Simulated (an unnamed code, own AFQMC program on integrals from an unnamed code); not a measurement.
# SiNH2 (doublet): quantum Monte Carlo beside coupled cluster at distance Si1–N2 = 4.561 Å, cc-pVDZ

How near does AFQMC come to the top of the ladder for SiNH2 (doublet)?

Method: cc-pVDZ, frozen cores; program: unnamed code, Gaussian basis, and an in-house AFQMC program on its integrals; all values are calculated.

To be run: PBE (unrestricted); r2SCAN (unrestricted); PBE0 (unrestricted); B3LYP (unrestricted); wB97M-V (unrestricted); B2PLYP (unrestricted); CCSD(T) on UHF; CCSDT(Q) on UHF; Phaseless AFQMC, CISD trial on UHF; Phaseless AFQMC, single-determinant trial on UHF; CCSD(T) on ROHF; CCSDT(Q) on ROHF; Phaseless AFQMC, CISD trial on ROHF; Phaseless AFQMC, single-determinant trial on ROHF.

## 1. The geometry

The geometry derives from a PBE0/def2-TZVP stationary point (not a proven minimum). One bond is set to the value named and the two fragments are kept rigid.

4 atoms, charge 0, spin multiplicity 2.

Atoms are counted from 1 here; the program's logs count them from 0.

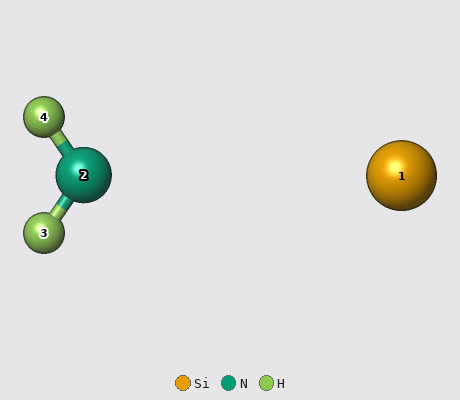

The structure; silicon amber, nitrogen teal, hydrogen green; atoms are numbered from 1 in the order of the file.

## 2. PBE (unrestricted)

The input, in.yaml:

```yaml
crystal:
  periodic: [false, false, false]
  atoms:
    - {symbol: Si, position_ang: [0.000000, 0.000000, 3.705282]}
    - {symbol: N, position_ang: [0.000000, 0.000000, -0.855718]}
    - {symbol: H, position_ang: [0.000000, 0.834992, -1.424782]}
    - {symbol: H, position_ang: [0.000000, -0.834993, -1.424782]}
basis:
  gaussian: {orbitals: cc-pVDZ}
magnetization: {spin_polarized: true, initial_magnetization: 1}
hamiltonian: {xc: {name: PBE}}
output: {orbitals: {seedname: orbitals}}
```

The run is started by

```bash
dft run in.yaml --threads 1 --pin off --events-out ev --progress --plain --max-ram 1382MiB
```

Standard output:

```text
Functional definition: PBE
  name "PBE"
  cite "Perdew, Burke & Ernzerhof, Phys. Rev. Lett. 77, 3865 (1996) doi:10.1103/PhysRevLett.77.3865"
  parent pbe
  parameter kappa = 0.804
  parameter beta = 0.06672455060314922
  exchange = pbe_x(kappa = kappa, mu = beta*pi^2/3)
  correlation = pbe_c(beta = beta)
552 factors; their error is unknown
mean field evaluation 1: about -9370.9031 eV, gradient 5.2e1 eV
mean field evaluation 2: about -9175.0619 eV, gradient 1.0e2 eV
mean field evaluation 4: about -9294.9210 eV, gradient 5.9e1 eV
mean field evaluation 8: about -9387.5492 eV, gradient 2.4e0 eV
mean field evaluation 16: about -9388.3991 eV, gradient 2.5e-5 eV
mean field evaluation 32: about -9388.4708 eV, gradient 2.5e-5 eV
mean field evaluation 64: about -9388.3991 eV, gradient 3.3e-3 eV
mean field evaluation 96: about -9380.1163 eV, gradient 2.3e1 eV
mean field -9388.47078406 eV, -345.0199375801 hartree, gradient 1.8e-6 eV, S^2 1.750471; 12 other end points of the search recorded, 0 dependent functions left out
reference -9388.47081810 eV, -345.0199388310 hartree; 12, 11 occupied and 30, 31 virtual orbitals, 552 factors
Total energy: -9388.47081810 eV, -345.0199388310 hartree
```

It took 4.1 s on 1 thread of Intel Xeon 6975P-C (Granite Rapids), shared host.

From the report: ⟨S²⟩ of the determinant 1.750 (pure doublet: 0.75). The determinant is far from a pure spin state, so its energy mixes those of several spin states (harmless only where they are near-degenerate, as at dissociation).

## 3. r2SCAN (unrestricted)

Changes to in.yaml since step 2:

```diff
@@ -10,3 +10,2 @@
 magnetization: {spin_polarized: true, initial_magnetization: 1}
-hamiltonian: {xc: {name: PBE}}
-output: {orbitals: {seedname: orbitals}}
+hamiltonian: {xc: {name: r2SCAN}}
```

Same command.

Standard output, shortened:

```text
Functional definition: r2SCAN
  name "r2SCAN"
  cite "Furness, Kaplan, Ning, Perdew & Sun, J. Phys. Chem. Lett. 11, 8208 (2020) doi:10.1021/acs.jpclett.0c02405"
  cite "Furness, Kaplan, Ning, Perdew & Sun, J. Phys. Chem. Lett. 11, 9248 (2020) doi:10.1021/acs.jpclett.0c03077"
  parent r2scan
[...]
552 factors; their error is unknown
[...]
mean field -9392.95055864 eV, -345.1845662594 hartree, gradient 2.9e-6 eV, S^2 1.761367; 14 other end points of the search recorded, 0 dependent functions left out
reference -9392.95056963 eV, -345.1845666633 hartree; 12, 11 occupied and 30, 31 virtual orbitals, 552 factors
Total energy: -9392.95056963 eV, -345.1845666633 hartree
```

It took 11 s on 1 thread of Intel Xeon 6975P-C (Granite Rapids), shared host.

From the report: ⟨S²⟩ of the determinant 1.761 (pure doublet: 0.75). The determinant is far from a pure spin state, so its energy mixes those of several spin states (harmless only where they are near-degenerate, as at dissociation).

## 4. PBE0 (unrestricted)

Changes to in.yaml since step 3:

```diff
@@ -10,2 +10,3 @@
 magnetization: {spin_polarized: true, initial_magnetization: 1}
-hamiltonian: {xc: {name: r2SCAN}}
+hamiltonian: {xc: {name: PBE0}}
+output: {orbitals: {seedname: orbitals}}
```

Same command.

Standard output, shortened:

```text
Functional definition: PBE0
  name "PBE0"
  cite "Adamo & Barone, J. Chem. Phys. 110, 6158 (1999) doi:10.1063/1.478522"
  cite "Perdew, Burke & Ernzerhof, Phys. Rev. Lett. 77, 3865 (1996) doi:10.1103/PhysRevLett.77.3865"
  parent pbe
[...]
409 factors; integrals over basis functions are off by at most 1.2e-3 eV
[...]
mean field -9389.50120511 eV, -345.0578048554 hartree, gradient 4.7e-6 eV, S^2 1.757369; 10 other end points of the search recorded, 0 dependent functions left out
reference -9389.50122986 eV, -345.0578057649 hartree; 12, 11 occupied and 30, 31 virtual orbitals, 409 factors
Total energy: -9389.50122986 eV, -345.0578057649 hartree
```

It took 5.5 s on 1 thread of Intel Xeon 6975P-C (Granite Rapids), shared host.

From the report: ⟨S²⟩ of the determinant 1.757 (pure doublet: 0.75). The determinant is far from a pure spin state, so its energy mixes those of several spin states (harmless only where they are near-degenerate, as at dissociation).

## 5. B3LYP (unrestricted)

Changes to in.yaml since step 4:

```diff
@@ -10,3 +10,2 @@
 magnetization: {spin_polarized: true, initial_magnetization: 1}
-hamiltonian: {xc: {name: PBE0}}
-output: {orbitals: {seedname: orbitals}}
+hamiltonian: {xc: {name: B3LYP}}
```

Launched as before.

Standard output, shortened:

```text
Functional definition: B3LYP
  name "B3LYP"
  cite "Stephens, Devlin, Chabalowski & Frisch, J. Phys. Chem. 98, 11623 (1994) doi:10.1021/j100096a001"
  cite "Becke, Phys. Rev. A 38, 3098 (1988) doi:10.1103/PhysRevA.38.3098"
  cite "Lee, Yang & Parr, Phys. Rev. B 37, 785 (1988) doi:10.1103/PhysRevB.37.785"
  cite "Vosko, Wilk & Nusair, Can. J. Phys. 58, 1200 (1980) doi:10.1139/p80-159"
[...]
409 factors; integrals over basis functions are off by at most 1.2e-3 eV
[...]
mean field -9395.14330060 eV, -345.2651480404 hartree, gradient 2.1e-6 eV, S^2 1.755448; 13 other end points of the search recorded, 0 dependent functions left out
reference -9395.14352118 eV, -345.2651561465 hartree; 12, 11 occupied and 30, 31 virtual orbitals, 409 factors
Total energy: -9395.14352118 eV, -345.2651561465 hartree
```

It took 4.8 s on 1 thread of Intel Xeon 6975P-C (Granite Rapids), shared host.

From the report: ⟨S²⟩ of the determinant 1.755 (pure doublet: 0.75). The determinant is far from a pure spin state, so its energy mixes those of several spin states (harmless only where they are near-degenerate, as at dissociation).

## 6. wB97M-V (unrestricted)

Changes to in.yaml since step 5:

```diff
@@ -10,2 +10,3 @@
 magnetization: {spin_polarized: true, initial_magnetization: 1}
-hamiltonian: {xc: {name: B3LYP}}
+hamiltonian: {xc: {name: wB97M-V}}
+output: {orbitals: {seedname: orbitals}}
```

The command is unchanged.

Standard output, shortened:

```text
Functional definition: wB97M-V
  name "wB97M-V"
  cite "Mardirossian & Head-Gordon, J. Chem. Phys. 144, 214110 (2016) doi:10.1063/1.4952647"
  cite "Becke, J. Chem. Phys. 107, 8554 (1997) doi:10.1063/1.475007"
  cite "Vydrov & Van Voorhis, J. Chem. Phys. 133, 244103 (2010) doi:10.1063/1.3521275"
  # Of w^i u^j: cxij and so on, Table III.
[...]
  gx(w, u) = 1 - cx + cx01*u + cx10*w
  gss(w, u) = css00 + css04*u^4 + css10*w + css20*w^2 + css43*w^4*u^3
  gos(w, u) = cos00 + cos10*w + (cos20 + cos21*u)*w^2 + (cos60 + cos61*u)*w^6
[...]
      + integral(e_c_pw_mod_opposite_spin*gos(b97_w_opposite, b97_u_opposite)) + vv10(b, c)
409 factors; integrals over basis functions are off by at most 1.2e-3 eV
133 factors; integrals over basis functions are off by at most 1.3e-5 eV
[...]
mean field -9393.24224640 eV, -345.1952855871 hartree, gradient 2.1e-6 eV, S^2 1.753523; 10 other end points of the search recorded, 0 dependent functions left out
reference -9393.24228182 eV, -345.1952868886 hartree; 12, 11 occupied and 30, 31 virtual orbitals, 409 factors
Total energy: -9393.24228182 eV, -345.1952868886 hartree
```

Run time: 23 s. Hardware: 1 thread of Intel Xeon 6975P-C (Granite Rapids), shared host.

From the report: ⟨S²⟩ of the determinant 1.754 (pure doublet: 0.75). The determinant is far from a pure spin state, so its energy mixes those of several spin states (harmless only where they are near-degenerate, as at dissociation).

## 7. B2PLYP (unrestricted)

Changes to in.yaml since step 6:

```diff
@@ -10,3 +10,3 @@
 magnetization: {spin_polarized: true, initial_magnetization: 1}
-hamiltonian: {xc: {name: wB97M-V}}
-output: {orbitals: {seedname: orbitals}}
+hamiltonian: {xc: {name: B2PLYP}}
+correlation: {electrons: outside_noble_gas}
```

Launched as before.

Standard output, shortened:

```text
Functional definition: B2PLYP
  name "B2PLYP"
  cite "Grimme, J. Chem. Phys. 124, 034108 (2006) doi:10.1063/1.2148954"
  cite "Becke, Phys. Rev. A 38, 3098 (1988) doi:10.1103/PhysRevA.38.3098"
  cite "Lee, Yang & Parr, Phys. Rev. B 37, 785 (1988) doi:10.1103/PhysRevB.37.785"
[...]
409 factors; integrals over basis functions are off by at most 1.2e-3 eV
[...]
mean field -9388.04501830 eV, -345.0042909770 hartree, gradient 3.0e-8 eV, S^2 1.759560; 12 other end points of the search recorded, 0 dependent functions left out
6 core orbitals not correlated: weight in the atoms' cores, before any rotation towards them, 1.000 or more for the frozen orbitals, at most 0.000 for the correlated occupied ones
reference -9388.04515537 eV, -345.0042960144 hartree; 6, 5 occupied and 30, 31 virtual orbitals, 409 factors
second order -6.24512253 eV of doubles, -0.00000000 eV of singles
Total energy: -9389.73133845 eV, -345.0662620997 hartree
```

It took 6 s on 1 thread of Intel Xeon 6975P-C (Granite Rapids), shared host.

From the report: ⟨S²⟩ of the determinant 1.760 (pure doublet: 0.75). The determinant is far from a pure spin state, so its energy mixes those of several spin states (harmless only where they are near-degenerate, as at dissociation).

## 8. CCSD(T) on UHF

Changes to in.yaml since step 7:

```diff
@@ -10,3 +10,2 @@
 magnetization: {spin_polarized: true, initial_magnetization: 1}
-hamiltonian: {xc: {name: B2PLYP}}
-correlation: {electrons: outside_noble_gas}
+correlation: {method: ccsd_t, electrons: outside_noble_gas, hamiltonian_folder: ham}
```

The command is unchanged.

Standard output, shortened:

```text
Functional definition: HF
  name "HF"
  cite "Fock, Z. Phys. 61, 126 (1930) doi:10.1007/BF01340294"
  parent pbe
[...]
409 factors; integrals over basis functions are off by at most 1.2e-3 eV
[...]
mean field -9372.07905559 eV, -344.4175526695 hartree, gradient 1.7e-6 eV, S^2 1.768591; 35 other end points of the search recorded, 0 dependent functions left out
determinant -9372.07905559 eV, -344.4175526695 hartree, with singles and doubles -9378.21886015 eV, -344.6431863255 hartree
determinant -9372.00415479 eV, -344.4148001159 hartree, with singles and doubles -9378.15106745 eV, -344.6406949898 hartree
determinant -9372.00233065 eV, -344.4147330801 hartree, with singles and doubles -9378.14942526 eV, -344.6406346404 hartree
determinant -9371.72828869 eV, -344.4046622237 hartree, with singles and doubles -9377.83883668 eV, -344.6292207205 hartree
[...]
determinant -9371.65309029 eV, -344.4018987336 hartree, with singles and doubles -9377.79719273 eV, -344.6276903335 hartree
determinant -9371.65121901 eV, -344.4018299651 hartree, with singles and doubles -9377.79552730 eV, -344.6276291302 hartree
determinant -9371.65106334 eV, -344.4018242443 hartree, with singles and doubles -9377.79574924 eV, -344.6276372861 hartree
determinant -9371.64903619 eV, -344.4017497480 hartree, with singles and doubles -9377.79391815 eV, -344.6275699948 hartree
6 core orbitals not correlated: weight in the atoms' cores, before any rotation towards them, 1.000 or more for the frozen orbitals, at most 0.000 for the correlated occupied ones
reference -9372.07905559 eV, -344.4175526695 hartree; 6, 5 occupied and 30, 31 virtual orbitals, 409 factors
second order -5.10168731 eV of doubles, -0.00000000 eV of singles
cycle   1  -6.13969465 eV  change    3.6e-6 eV  update   3.7e-6
perturbative correction -0.09565002 eV, -0.0035150735 hartree
Total energy: -9378.31440026 eV, -344.6466973598 hartree
```

Run time: 12 s. Hardware: 1 thread of Intel Xeon 6975P-C (Granite Rapids), shared host.

From the report: ⟨S²⟩ of the determinant 1.769 (pure doublet: 0.75); correlation -6.2353 eV; T1 0.008; largest double amplitude 0.11. The determinant is far from a pure spin state, so its energy mixes those of several spin states (harmless only where they are near-degenerate, as at dissociation).

This run also writes the integrals to the folder ham.

## 9. CCSDT(Q) on UHF

Changes to in.yaml since step 8:

```diff
@@ -10,2 +10,2 @@
 magnetization: {spin_polarized: true, initial_magnetization: 1}
-correlation: {method: ccsd_t, electrons: outside_noble_gas, hamiltonian_folder: ham}
+correlation: {method: ccsdt_q, electrons: outside_noble_gas}
```

Same command.

Standard output, shortened:

```text
Functional definition: HF
  name "HF"
  cite "Fock, Z. Phys. 61, 126 (1930) doi:10.1007/BF01340294"
  parent pbe
[...]
742 factors; integrals over basis functions are off by at most 1.6e-7 eV
[...]
mean field -9372.07908293 eV, -344.4175536744 hartree, gradient 1.1e-6 eV, S^2 1.768591; 35 other end points of the search recorded, 0 dependent functions left out
determinant -9372.07908293 eV, -344.4175536744 hartree, with singles and doubles -9378.21888217 eV, -344.6431871346 hartree
determinant -9372.00420753 eV, -344.4148020541 hartree, with singles and doubles -9378.15111352 eV, -344.6406966827 hartree
determinant -9372.00238510 eV, -344.4147350809 hartree, with singles and doubles -9378.14947291 eV, -344.6406363913 hartree
determinant -9371.72831604 eV, -344.4046632289 hartree, with singles and doubles -9377.83884921 eV, -344.6292211811 hartree
[...]
determinant -9371.65128119 eV, -344.4018322504 hartree, with singles and doubles -9377.79558443 eV, -344.6276312298 hartree
determinant -9371.65111630 eV, -344.4018261908 hartree, with singles and doubles -9377.79579728 eV, -344.6276390518 hartree
determinant -9371.64909140 eV, -344.4017517771 hartree, with singles and doubles -9377.79396878 eV, -344.6275718555 hartree
6 core orbitals not correlated: weight in the atoms' cores, before any rotation towards them, 1.000 or more for the frozen orbitals, at most 0.000 for the correlated occupied ones
reference -9372.07908293 eV, -344.4175536744 hartree; 6, 5 occupied and 30, 31 virtual orbitals, 742 factors
second order -5.10169946 eV of doubles, -0.00000000 eV of singles
cycle   1  -5.83967681 eV  change   -7.4e-1 eV  update   6.9e-2
[...]
cycle  44  -6.25498448 eV  change   -4.2e-8 eV  update   8.9e-7
perturbative correction -0.00674269 eV, -0.0002477893 hartree
Total energy: -9378.34081011 eV, -344.6476679037 hartree
```

Run time: 30 s. Hardware: 1 thread of Intel Xeon 6975P-C (Granite Rapids), shared host; peak memory 0.29 GiB.

From the report: ⟨S²⟩ of the determinant 1.769 (pure doublet: 0.75); correlation -6.2617 eV; T1 0.008; largest double amplitude 0.11. The determinant is far from a pure spin state, so its energy mixes those of several spin states (harmless only where they are near-degenerate, as at dissociation).

## 10. Phaseless AFQMC, CISD trial on UHF

It reads the integrals that the CCSD(T) run on this determinant wrote.

The run is started by

```bash
afqmc ham --method phaseless --trial cisd --walkers 60 --populations 1 --least-time 40 --time-step 0.005 --steps-per-block 50 --equilibration-blocks 40 --max-blocks 300 --target-error 0.0008 --factor-cut 1e-05 --start spin_pure --seed 3970 --release-times 0.24,0.51,0.99,1.62,2.4 --release-step 0.03 --release-every 4 --taylor-order 6
```

Standard output:

```text
orbitals 36  electrons 6 5  factors 239 of 409
reference energy -344.41755267 Eh
CCSD correlation -0.22562961 Eh in 14 cycles, weight of the determinant in the CISD state 0.8914
energy of the start -344.642464 Eh
 block  time / (1/Eh)  mean weight  energy / Eh
     1     0.250  0.9963  -344.640347
     2     0.500  1.0014  -344.641884
     3     0.750  0.9992  -344.644037
     4     1.000  1.0001  -344.642202
     5     1.250  0.9998  -344.644718
     6     1.500  1.0011  -344.643616
     7     1.750  0.9981  -344.644771
     8     2.000  0.9991  -344.647716
     9     2.250  0.9993  -344.646930
    10     2.500  1.0012  -344.646641
    11     2.750  0.9975  -344.646824
    16     4.000  1.0015  -344.650355
    21     5.250  1.0008  -344.648069
    26     6.500  0.9991  -344.645299
    31     7.750  0.9999  -344.647858
    36     9.000  1.0004  -344.643443
    41    10.250  0.9990  -344.644783
    46    11.500  1.0003  -344.644905
    51    12.750  1.0010  -344.650722
    56    14.000  1.0023  -344.646010
    61    15.250  1.0001  -344.649683
    66    16.500  1.0018  -344.646524
    71    17.750  1.0015  -344.650022
    76    19.000  1.0003  -344.649721
    81    20.250  1.0005  -344.651394
    86    21.500  1.0010  -344.650012
    91    22.750  1.0000  -344.655603
    96    24.000  1.0004  -344.646098
   101    25.250  1.0013  -344.646757
   106    26.500  1.0012  -344.644056
   111    27.750  0.9976  -344.646490
   116    29.000  1.0048  -344.642697
   121    30.250  1.0041  -344.644818
   126    31.500  1.0028  -344.643652
   131    32.750  0.9948  -344.649172
   136    34.000  1.0012  -344.646105
   141    35.250  0.9985  -344.647563
   146    36.500  0.9969  -344.650197
   151    37.750  1.0042  -344.647005
   156    39.000  1.0034  -344.645969
   161    40.250  1.0005  -344.648556
   166    41.500  0.9986  -344.649007
   171    42.750  1.0008  -344.645691
   176    44.000  0.9997  -344.647808
   181    45.250  0.9999  -344.646881
   186    46.500  1.0000  -344.655383
   191    47.750  1.0004  -344.645867
   196    49.000  0.9996  -344.644814
blocks merged  error / Eh  count
     1  0.000238  160
     2  0.000271  80
     4  0.000303  40
     8  0.000358  20
    16  0.000476  10
released: time / (1/Eh)  energy / Eh  error  mean overlap
  0.24  -344.647123  0.000439  0.9894
  0.51  -344.647798  0.000317  0.9851
  0.99  -344.647845  0.000471  0.9770
  1.62  -344.648165  0.000755  0.9554
  2.40  -344.647145  0.000490  0.9622
energy -344.647079 +/- 0.000358 Eh
```

Energy -9378.3248 ± 0.0098 eV. The run doesn't count as converged. Caveats: constraint bias not in the error; halves of the run differ. The error still grows with block length (0.0082 to 0.0130 eV), so the bar may be too small.

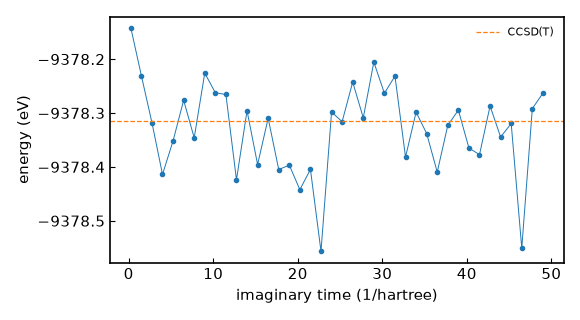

Block energies along the walk.

## 11. Phaseless AFQMC, single-determinant trial on UHF

It reads the integrals that the CCSD(T) run on this determinant wrote.

The run is started by

```bash
afqmc ham --method phaseless --trial hf --walkers 120 --populations 1 --least-time 40 --time-step 0.005 --steps-per-block 20 --equilibration-blocks 160 --max-blocks 600 --target-error 0.0024000000000000002 --factor-cut 1e-05 --start spin_pure --seed 9288 --taylor-order 6
```

Standard output:

```text
orbitals 36  electrons 6 5  factors 239 of 409
reference energy -344.41755267 Eh
CCSD correlation -0.22562961 Eh in 14 cycles, weight of the determinant in the CISD state 0.8914
energy of the start -344.417910 Eh
 block  time / (1/Eh)  mean weight  energy / Eh
     1     0.100  1.0013  -344.472947
     2     0.200  1.0033  -344.508402
     3     0.300  1.0007  -344.539866
     4     0.400  1.0016  -344.564184
     5     0.500  1.0002  -344.583289
     6     0.600  1.0005  -344.596355
     7     0.700  1.0006  -344.605266
     8     0.800  1.0011  -344.597212
     9     0.900  0.9996  -344.613518
    10     1.000  1.0005  -344.606281
    15     1.500  1.0009  -344.623654
    29     2.900  1.0031  -344.658351
    43     4.300  0.9989  -344.649278
    57     5.700  0.9976  -344.658618
    71     7.100  0.9986  -344.637422
    85     8.500  0.9999  -344.644431
    99     9.900  0.9997  -344.651097
   113    11.300  1.0009  -344.638992
   127    12.700  1.0000  -344.645040
   141    14.100  1.0026  -344.650322
   155    15.500  1.0025  -344.621909
   169    16.900  1.0002  -344.677916
   183    18.300  0.9996  -344.645418
   197    19.700  1.0010  -344.633989
   211    21.100  1.0013  -344.636758
   225    22.500  1.0004  -344.674380
   239    23.900  0.9993  -344.639444
   253    25.300  1.0001  -344.661172
   267    26.700  0.9997  -344.631783
   281    28.100  0.9993  -344.644321
   295    29.500  1.0006  -344.627901
   309    30.900  1.0036  -344.642302
   323    32.300  1.0022  -344.631443
   337    33.700  0.9997  -344.646545
   351    35.100  0.9984  -344.622043
   365    36.500  1.0014  -344.668871
   379    37.900  0.9987  -344.640944
   393    39.300  1.0018  -344.663230
   407    40.700  0.9990  -344.626471
   421    42.100  1.0013  -344.632046
   435    43.500  1.0014  -344.641416
   449    44.900  0.9990  -344.655858
   463    46.300  0.9996  -344.641358
   477    47.700  0.9983  -344.622637
   491    49.100  0.9988  -344.684653
   505    50.500  1.0000  -344.633130
   519    51.900  1.0003  -344.644644
   533    53.300  0.9985  -344.635086
   547    54.700  0.9993  -344.624052
blocks merged  error / Eh  count
     1  0.000794  400
     2  0.001031  200
     4  0.001331  100
     8  0.001617  50
    16  0.001886  25
    32  0.001907  12
energy -344.639869 +/- 0.001886 Eh
```

Energy -9378.1286 ± 0.0513 eV. Caveats: constraint bias not in the error.

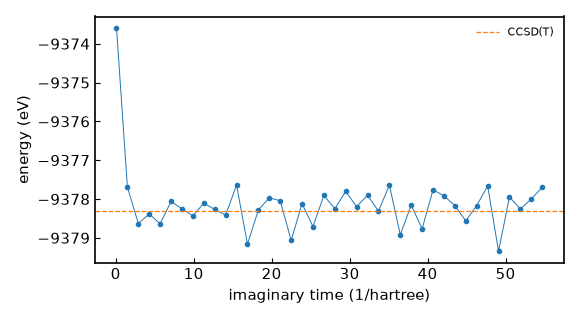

Block energies along the walk.

[end of part 1 of 2]
